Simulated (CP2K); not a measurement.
# CdS: what the fields show

Input file:

```
&GLOBAL
  PROJECT cds_scf
  RUN_TYPE ENERGY_FORCE
  PRINT_LEVEL LOW
&END GLOBAL
&FORCE_EVAL
  METHOD QS
  &DFT
    BASIS_SET_FILE_NAME BASIS_MOLOPT_UZH
    BASIS_SET_FILE_NAME BASIS_ADMM_UZH
    POTENTIAL_FILE_NAME POTENTIAL_UZH
    WFN_RESTART_FILE_NAME previous-RESTART.wfn
    &AUXILIARY_DENSITY_MATRIX_METHOD
      ADMM_TYPE ADMM2
      EXCH_CORRECTION_FUNC PBEX
    &END AUXILIARY_DENSITY_MATRIX_METHOD
    &MGRID
      CUTOFF 450
      REL_CUTOFF 60
      NGRIDS 5
    &END MGRID
    &QS
      METHOD GPW
      EPS_DEFAULT 1.0E-9
    &END QS
    &SCF
      SCF_GUESS RESTART
      EPS_SCF 1.0E-6
      MAX_SCF 40
      &OT ON
        MINIMIZER DIIS
        PRECONDITIONER FULL_SINGLE_INVERSE
        ENERGY_GAP 0.01
      &END OT
      &OUTER_SCF ON
        EPS_SCF 1.0E-6
        MAX_SCF 6
      &END OUTER_SCF
    &END SCF
    &XC
      &XC_FUNCTIONAL
        &GGA_X_PBE
          SCALE 0.7500
        &END GGA_X_PBE
        &GGA_C_PBE
        &END GGA_C_PBE
      &END XC_FUNCTIONAL
      &HF
        FRACTION 0.25
        &SCREENING
          EPS_SCHWARZ 1.0E-6
          SCREEN_ON_INITIAL_P T
        &END SCREENING
        &MEMORY
          MAX_MEMORY 600
        &END MEMORY
        &INTERACTION_POTENTIAL
          POTENTIAL_TYPE TRUNCATED
          CUTOFF_RADIUS 3.27
          T_C_G_DATA t_c_g.dat
        &END INTERACTION_POTENTIAL
      &END HF
    &END XC
    &PRINT
      &MULLIKEN ON
      &END MULLIKEN
      &MO_CUBES ON
        NHOMO 1
        NLUMO 4
        WRITE_CUBE F
      &END MO_CUBES
      &LOWDIN ON
      &END LOWDIN
      &HIRSHFELD ON
        SHAPE_FUNCTION DENSITY
      &END HIRSHFELD
      &E_DENSITY_CUBE ON
        STRIDE 1
      &END E_DENSITY_CUBE
      &V_HARTREE_CUBE ON
        STRIDE 1
      &END V_HARTREE_CUBE
      &ELF_CUBE ON
        STRIDE 1
      &END ELF_CUBE
    &END PRINT
  &END DFT
  &SUBSYS
    &CELL
      A 4.1245538547 0.0000000000 0.0000000000
      B 2.0622769273 3.5719684174 0.0000000000
      C 2.0622769273 1.1906561391 3.3676841202
      PERIODIC XYZ
      MULTIPLE_UNIT_CELL 2 2 2
    &END CELL
    &COORD
      SCALED
      Cd  0.0000000000 0.0000000000 0.0000000000
      S   0.7500000000 0.7500000000 0.7500000000
    &END COORD
    &TOPOLOGY
      MULTIPLE_UNIT_CELL 2 2 2
    &END TOPOLOGY
    &KIND Cd
      BASIS_SET DZVP-MOLOPT-PBE0-GTH-q12
      POTENTIAL GTH-PBE0-q12
      BASIS_SET AUX_FIT admm-dz-q12
    &END KIND
    &KIND S
      BASIS_SET DZVP-MOLOPT-PBE0-GTH-q6
      POTENTIAL GTH-PBE0-q6
      BASIS_SET AUX_FIT admm-dz-q6
    &END KIND
    &PRINT
      &ATOMIC_COORDINATES ON
      &END ATOMIC_COORDINATES
      &CELL ON
      &END CELL
      &SYMMETRY ON
      &END SYMMETRY
    &END PRINT
  &END SUBSYS
  &PRINT
    &FORCES ON
    &END FORCES
  &END PRINT
&END FORCE_EVAL
```

Launched as:

```sh
OMP_NUM_THREADS=1 mpirun -n 4 cp2k.psmp -i cds_scf.inp -o cds_scf.out
```

Space group F-43m.

These are results of Kohn-Sham DFT of a periodic cell, PBE-hybrid, GTH-PBE0 with UZH-DZVP basis in CP2K, not measurements.

Core electrons are replaced by pseudopotentials, and the valence fields are smoothed inside the atomic spheres.

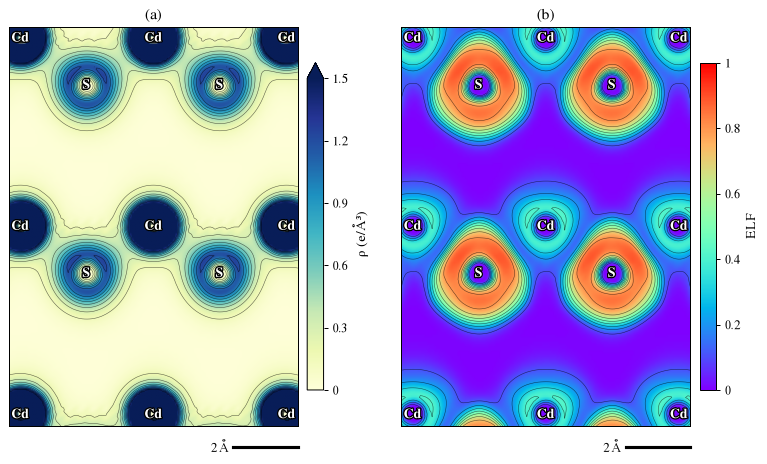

Figure 1. (a) valence electron density; (b) electron localisation function on the (011̄) plane of the calculation cell.

Describe what can be read from this map.

Answer.
- The section cuts through Cd and S sites.
- Cd–S (2.53 Å): ρ is about 0.41 e/Å³ halfway; the ELF peaks at about 0.90 in the valence shell of S, 0.8 Å from its nucleus, and is about 0.35 at the midpoint.
- Between the atoms the lowest density in this plane is 0.006 e/Å³.

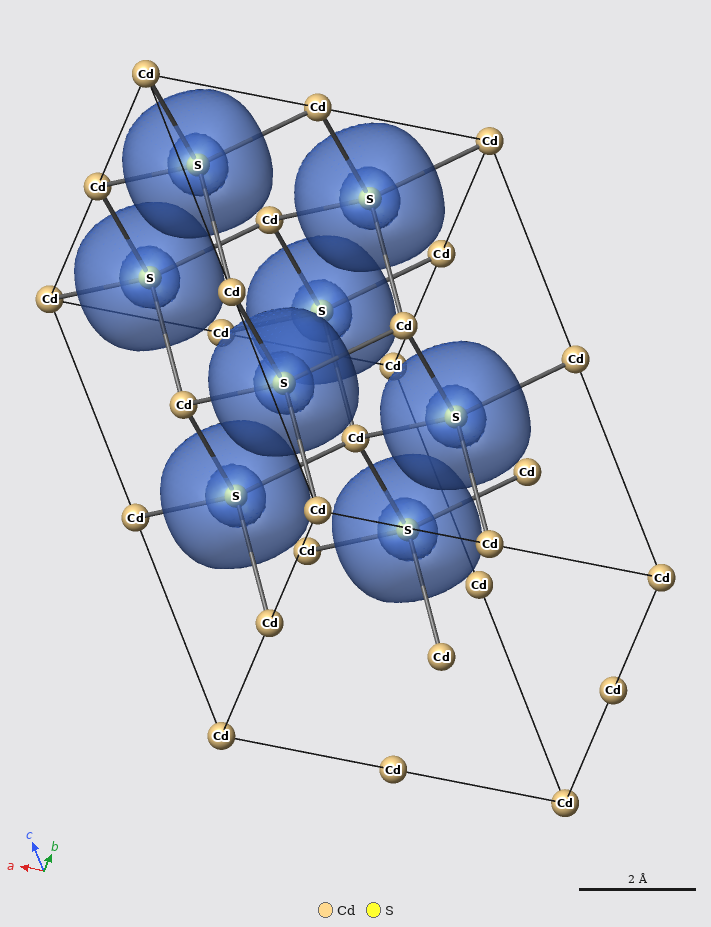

Figure 2. Isosurface of the ELF at 0.65 (blue), seen at an oblique angle. Core shells and regions of very low density are left out. Sticks mark near contacts.

Where are the electrons localised?

Answer. At this value the surface marks out eight regions wrapped around S (the valence shell of each), counted in one cell of 16 atoms. Regions shared between cells count once.

The PBE-hybrid single point behind this (16 atoms in its input) needed 57 s on 4 MPI ranks of Arm Neoverse V2. The host was shared with other jobs, which can slow a run.
